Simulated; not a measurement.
# C2H8AlNO: single points with varied inputs, part 2 of 2

Gaussian basis; the settings change from run to run.

### 7 HSE06/def2-mTZVPP

Options: atoms shaken by 0.08 Å, D3(BJ) dispersion.

The input, in.yaml:

```yaml
crystal:
  periodic: [false, false, false]
  atoms:
    - {symbol: N, position_ang: [-1.287847, -1.079385, 1.085599]}
    - {symbol: C, position_ang: [0.098925, -1.352612, 0.517521]}
    - {symbol: O, position_ang: [0.676207, -0.267979, -0.365899]}
    - {symbol: C, position_ang: [0.966045, 1.172960, 0.099771]}
    - {symbol: Al, position_ang: [-0.015128, 1.164757, -1.446883]}
    - {symbol: H, position_ang: [-1.233644, -0.415746, 1.667801]}
    - {symbol: H, position_ang: [-1.791991, -0.867090, 0.262230]}
    - {symbol: H, position_ang: [0.146908, -2.395755, -0.157011]}
    - {symbol: H, position_ang: [0.825528, -1.482760, 1.244400]}
    - {symbol: H, position_ang: [0.351756, 1.337354, 0.958735]}
    - {symbol: H, position_ang: [1.923592, 1.155125, 0.470577]}
    - {symbol: H, position_ang: [0.924988, 1.320889, -2.820055]}
    - {symbol: H, position_ang: [-1.496585, 1.339444, -1.406319]}
basis:
  gaussian: {orbitals: def2-mTZVPP}
hamiltonian: {xc: {name: HSE06}, dispersion: d3bj}
```

On the command line:

```
dft run in.yaml --threads 4 --pin off --events-out ev --progress --plain --max-ram 10444MiB
```

Output:

```text
Functional definition: HSE06
  name "HSE06"
  cite "Heyd, Scuseria & Ernzerhof, J. Chem. Phys. 118, 8207 (2003) doi:10.1063/1.1564060"
  cite "Krukau, Vydrov, Izmaylov & Scuseria, J. Chem. Phys. 125, 224106 (2006) doi:10.1063/1.2404663"
  cite "Heyd & Scuseria, J. Chem. Phys. 120, 7274 (2004) doi:10.1063/1.1668634"
  cite "Ernzerhof & Perdew, J. Chem. Phys. 109, 3313 (1998) doi:10.1063/1.476928"
  cite "Perdew, Burke & Ernzerhof, Phys. Rev. Lett. 77, 3865 (1996) doi:10.1103/PhysRevLett.77.3865"
  parent pbe
  parameter a = 0.25
  parameter omega = 0.11/bohr
  # The whole range is PBE's own exchange, as in plane waves. The composition of these papers is wPBEh.
  exchange = pbe_x - a*pbe_x_sr(omega) + a*exact_x_sr(omega)
  correlation = pbe_c
1388 factors; their error is unknown
114 factors; integrals over basis functions are off by at most 3.8e-7 eV
mean field evaluation 1: about -12319.4275 eV, gradient 6.3e1 eV
mean field evaluation 2: about -12312.9152 eV, gradient 8.2e1 eV
mean field evaluation 4: about -12327.4953 eV, gradient 6.7e0 eV
mean field evaluation 8: about -12327.6172 eV, gradient 2.5e-1 eV
mean field -12327.61736696 eV, -453.0315822764 hartree, gradient 7.5e-5 eV, S^2 0.000000; 0 other end points of the search recorded, 0 dependent functions left out
reference -12327.61741246 eV, -453.0315839485 hartree; 24, 24 occupied and 124, 124 virtual orbitals, 1388 factors
Total energy: -12327.79019031 eV, -453.0379334177 hartree
```

It took 1.9 s on 4 threads of Oxide Virtual Turin-like, shared host.

### 8 RPBE/def2-mTZVPP

Set apart from the defaults: D4 dispersion.

The input, in.yaml:

```yaml
crystal:
  periodic: [false, false, false]
  atoms:
    - {symbol: N, position_ang: [-1.186336, -1.031563, 0.983258]}
    - {symbol: C, position_ang: [0.098411, -1.274033, 0.462771]}
    - {symbol: O, position_ang: [0.667267, -0.234158, -0.373552]}
    - {symbol: C, position_ang: [0.943752, 1.101917, 0.215876]}
    - {symbol: Al, position_ang: [0.049155, 1.191204, -1.514562]}
    - {symbol: H, position_ang: [-1.216533, -0.298442, 1.676391]}
    - {symbol: H, position_ang: [-1.881312, -0.859743, 0.269627]}
    - {symbol: H, position_ang: [0.082012, -2.148031, -0.189791]}
    - {symbol: H, position_ang: [0.807971, -1.432539, 1.277919]}
    - {symbol: H, position_ang: [0.341211, 1.248506, 1.113710]}
    - {symbol: H, position_ang: [2.007232, 1.174310, 0.434134]}
    - {symbol: H, position_ang: [0.847296, 1.246128, -2.882276]}
    - {symbol: H, position_ang: [-1.539925, 1.281745, -1.458504]}
basis:
  gaussian: {orbitals: def2-mTZVPP}
hamiltonian: {xc: {name: RPBE}, dispersion: d4}
output: {forces: true}
```

Same command.

Output:

```text
Functional definition: RPBE
  name "RPBE"
  cite "Hammer, Hansen & Nørskov, Phys. Rev. B 59, 7413 (1999) doi:10.1103/PhysRevB.59.7413"
  cite "Perdew, Burke & Ernzerhof, Phys. Rev. Lett. 77, 3865 (1996) doi:10.1103/PhysRevLett.77.3865"
  parameter kappa = 0.804
  parameter beta = 0.06672455060314922
  exchange = rpbe_x(kappa = kappa, mu = beta*pi^2/3)
  correlation = pbe_c(beta = beta)
1368 factors; their error is unknown
mean field evaluation 1: about -12327.0023 eV, gradient 7.5e1 eV
mean field evaluation 2: about -12295.3781 eV, gradient 1.3e2 eV
mean field evaluation 4: about -12338.5223 eV, gradient 1.6e1 eV
mean field evaluation 8: about -12338.9715 eV, gradient 2.4e-1 eV
mean field evaluation 16: about -12338.9366 eV, gradient 4.4e-4 eV
mean field -12338.93659991 eV, -453.4475564151 hartree, gradient 4.7e-5 eV, S^2 0.000000; 0 other end points of the search recorded, 0 dependent functions left out
the calculation of the forces begins
reference -12338.93664666 eV, -453.4475581330 hartree; 24, 24 occupied and 124, 124 virtual orbitals, 1368 factors
Total energy: -12339.87659970 eV, -453.4821007701 hartree
Atom 0 at    -1.186336    -1.031563     0.983258 Å, force    -0.281486    -0.355390     0.293948 eV/Å
Atom 1 at     0.098411    -1.274033     0.462771 Å, force    -0.011405    -0.385185     0.230659 eV/Å
Atom 2 at     0.667267    -0.234158    -0.373552 Å, force     0.448030    -0.252447    -0.615974 eV/Å
Atom 3 at     0.943752     1.101917     0.215876 Å, force     0.123901     0.468887     0.297775 eV/Å
Atom 4 at     0.049155     1.191204    -1.514562 Å, force    -0.250765     0.298845    -0.388929 eV/Å
Atom 5 at    -1.216533    -0.298442     1.676391 Å, force    -0.018024     0.324597     0.266487 eV/Å
Atom 6 at    -1.881312    -0.859743     0.269627 Å, force    -0.281528     0.106880    -0.297961 eV/Å
Atom 7 at     0.082012    -2.148031    -0.189791 Å, force    -0.006197    -0.250303    -0.194815 eV/Å
Atom 8 at     0.807971    -1.432539     1.277919 Å, force     0.190358    -0.049633     0.235160 eV/Å
Atom 9 at     0.341211     1.248506     1.113710 Å, force    -0.163005     0.061094     0.240513 eV/Å
Atom 10 at     2.007232     1.174310     0.434134 Å, force     0.306170     0.040521     0.060330 eV/Å
Atom 11 at     0.847296     1.246128    -2.882276 Å, force     0.085005    -0.009702    -0.136873 eV/Å
Atom 12 at    -1.539925     1.281745    -1.458504 Å, force    -0.141054     0.001836     0.009679 eV/Å
Dipole moment:    -0.025193    -0.193317     0.451585 e Å
```

It took 2.1 s on 4 threads of Oxide Virtual Turin-like, shared host.

Largest force 0.802 eV/Å, dipole 2.36 D.

### 9 PBE0/6-31++G**

Options: high accuracy.

Edit in.yaml of step 8 so:

```diff
@@ -17,4 +17,4 @@
 basis:
-  gaussian: {orbitals: def2-mTZVPP}
-hamiltonian: {xc: {name: RPBE}, dispersion: d4}
-output: {forces: true}
+  gaussian: {orbitals: "6-31++G**"}
+hamiltonian: {xc: {name: PBE0}}
+accuracy: high
```

The command is unchanged.

Output:

```text
Functional definition: PBE0
  name "PBE0"
  cite "Adamo & Barone, J. Chem. Phys. 110, 6158 (1999) doi:10.1063/1.478522"
  cite "Perdew, Burke & Ernzerhof, Phys. Rev. Lett. 77, 3865 (1996) doi:10.1103/PhysRevLett.77.3865"
  parent pbe
  parameter a = 0.25
  parameter kappa = 0.804
  parameter beta = 0.06672455060314922
  exchange = (1 - a)*pbe_x(kappa = kappa, mu = beta*pi^2/3) + a*exact_x
  correlation = pbe_c(beta = beta)
3235 factors; integrals over basis functions are off by at most 3.6e-9 eV
mean field evaluation 1: about -12318.1938 eV, gradient 6.6e1 eV
mean field evaluation 2: about -12310.4061 eV, gradient 8.7e1 eV
mean field evaluation 4: about -12327.5767 eV, gradient 6.6e0 eV
mean field evaluation 8: about -12327.8159 eV, gradient 2.0e-1 eV
mean field evaluation 16: about -12327.8160 eV, gradient 4.1e-5 eV
mean field -12327.81599850 eV, -453.0388818510 hartree, gradient 5.8e-8 eV, S^2 0.000000; 0 other end points of the search recorded, 0 dependent functions left out
reference -12327.81600376 eV, -453.0388820444 hartree; 24, 24 occupied and 123, 123 virtual orbitals, 3235 factors
Total energy: -12327.81600376 eV, -453.0388820444 hartree
```

It took 6.5 s on 4 threads of Oxide Virtual Turin-like, shared host; peak memory 0.76 GiB.

### 10 HSE06/aug-cc-pVDZ

This run has multiplicity 3, D3(BJ) with three-body dispersion, relativity set to scalar.

Edit in.yaml of step 9 so:

```diff
@@ -17,4 +17,5 @@
 basis:
-  gaussian: {orbitals: "6-31++G**"}
-hamiltonian: {xc: {name: PBE0}}
-accuracy: high
+  gaussian: {orbitals: aug-cc-pVDZ}
+magnetization: {spin_polarized: true, initial_magnetization: 2}
+hamiltonian: {xc: {name: HSE06}, dispersion: d3bjatm, pseudopotentials: {relativity: scalar}}
+output: {forces: true}
```

Same command.

Output:

```text
Functional definition: HSE06
  name "HSE06"
  cite "Heyd, Scuseria & Ernzerhof, J. Chem. Phys. 118, 8207 (2003) doi:10.1063/1.1564060"
  cite "Krukau, Vydrov, Izmaylov & Scuseria, J. Chem. Phys. 125, 224106 (2006) doi:10.1063/1.2404663"
  cite "Heyd & Scuseria, J. Chem. Phys. 120, 7274 (2004) doi:10.1063/1.1668634"
  cite "Ernzerhof & Perdew, J. Chem. Phys. 109, 3313 (1998) doi:10.1063/1.476928"
  cite "Perdew, Burke & Ernzerhof, Phys. Rev. Lett. 77, 3865 (1996) doi:10.1103/PhysRevLett.77.3865"
  parent pbe
  parameter a = 0.25
  parameter omega = 0.11/bohr
  # The whole range is PBE's own exchange, as in plane waves. The composition of these papers is wPBEh.
  exchange = pbe_x - a*pbe_x_sr(omega) + a*exact_x_sr(omega)
  correlation = pbe_c
1866 factors; integrals over basis functions are off by at most 7.4e-4 eV
252 factors; integrals over basis functions are off by at most 6.4e-7 eV
mean field evaluation 1: about -12314.3160 eV, gradient 6.1e1 eV
mean field evaluation 2: about -12102.2214 eV, gradient 1.8e2 eV
mean field evaluation 4: about -12327.3759 eV, gradient 4.0e1 eV
mean field evaluation 8: about -12336.2217 eV, gradient 6.5e-1 eV
mean field evaluation 16: about -12336.2372 eV, gradient 4.9e-2 eV
mean field evaluation 32: about -12336.2372 eV, gradient 5.0e-5 eV
mean field evaluation 64: about -12333.9783 eV, gradient 2.9e0 eV
mean field -12336.23724697 eV, -453.3483570241 hartree, gradient 2.5e-5 eV, S^2 2.006765; 8 other end points of the search recorded, 0 dependent functions left out
the calculation of the forces begins
reference -12336.23735493 eV, -453.3483609916 hartree; 25, 23 occupied and 166, 168 virtual orbitals, 1866 factors
Total energy: -12336.41085550 eV, -453.3547370202 hartree
Relativity: scalar
Atom 0 at    -1.186336    -1.031563     0.983258 Å, force     0.228358    -0.082045     0.000427 eV/Å
Atom 1 at     0.098411    -1.274033     0.462771 Å, force    -1.122500    -0.682223     0.895017 eV/Å
Atom 2 at     0.667267    -0.234158    -0.373552 Å, force     1.372406     1.189272     0.063434 eV/Å
Atom 3 at     0.943752     1.101917     0.215876 Å, force     1.499330    -3.209715     3.210000 eV/Å
Atom 4 at     0.049155     1.191204    -1.514562 Å, force    -2.510902     1.535522    -3.623300 eV/Å
Atom 5 at    -1.216533    -0.298442     1.676391 Å, force    -0.103311     0.087944     0.183371 eV/Å
Atom 6 at    -1.881312    -0.859743     0.269627 Å, force    -0.125353     0.008444    -0.133975 eV/Å
Atom 7 at     0.082012    -2.148031    -0.189791 Å, force     0.061569     0.001529    -0.195751 eV/Å
Atom 8 at     0.807971    -1.432539     1.277919 Å, force     0.144244     0.000004     0.081627 eV/Å
Atom 9 at     0.341211     1.248506     1.113710 Å, force    -0.542196     0.642073    -0.134797 eV/Å
Atom 10 at     2.007232     1.174310     0.434134 Å, force     0.489829     0.824872    -0.741555 eV/Å
Atom 11 at     0.847296     1.246128    -2.882276 Å, force     0.550452    -0.048401     0.128015 eV/Å
Atom 12 at    -1.539925     1.281745    -1.458504 Å, force     0.058076    -0.267276     0.267487 eV/Å
Dipole moment:     0.269811    -0.847614     0.912047 e Å
```

It took 25 s on 4 threads of Oxide Virtual Turin-like, shared host; peak memory 1.1 GiB.

Largest force 4.781 eV/Å, dipole 6.12 D, ⟨S²⟩ 2.007.

### 11 All runs side by side

```
             level  charge  multiplicity               geometry  functions  energy (eV)   time
   SPW92/def2-SVPD       0             1                relaxed        171   -12255.368  3.8 s
 CAM-B3LYP/cc-pVTZ       0             1                relaxed        266   -12337.769   21 s
SVWN5/ANO-RCC-VTZP       0             1  relaxed, point charge        266   -12261.825  2.2 s
   wPBEh/def2-SVPD       1             2                relaxed        171   -12313.526   13 s
    wB97X/def2-SVP       0             1                relaxed        114   -12343.206  4.6 s
 HSE06/def2-mTZVPP       0             1                 shaken        148   -12327.790  1.9 s
  RPBE/def2-mTZVPP       0             1                relaxed        148   -12339.877  2.1 s
    PBE0/6-31++G**       0             1                relaxed        147   -12327.816  6.5 s
 HSE06/aug-cc-pVDZ       0             3                relaxed        191   -12336.411   25 s
```

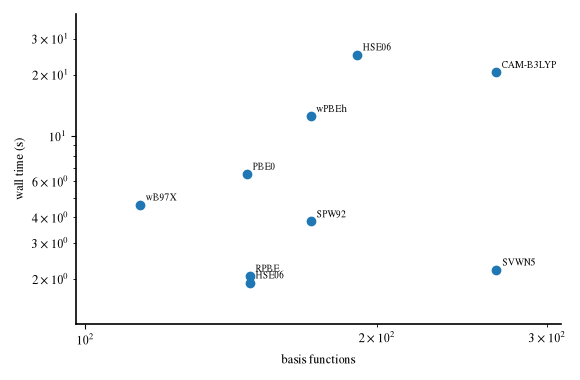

Wall time against the number of basis functions (shared host).

### 12 What came out

The summary covers parts 1 to 2.

```
                                         quantity                     value
                                             runs                         9
                                         quickest  HSE06/def2-mTZVPP, 1.9 s
                                          slowest   HSE06/aug-cc-pVDZ, 25 s
spread of total energies, same state and geometry                   87.8 eV
                  dipole, same state and geometry            2.36 to 2.37 D
```

What this shows: HSE06/aug-cc-pVDZ took 13 times as long as HSE06/def2-mTZVPP. The jobs differ in tasks and options as well as level. The totals spread over 88 eV; they can't be compared across methods or bases. Some of these runs are scalar-relativistic and others not, which shifts the totals of all-electron atoms past neon by eV; core potentials, where a basis has them, take the core out of the total altogether. At the PBE0-D4/def2-TZVP geometry and in the same state, runs without warnings or point charges leave forces up to 0.80 eV/Å (RPBE/def2-mTZVPP).
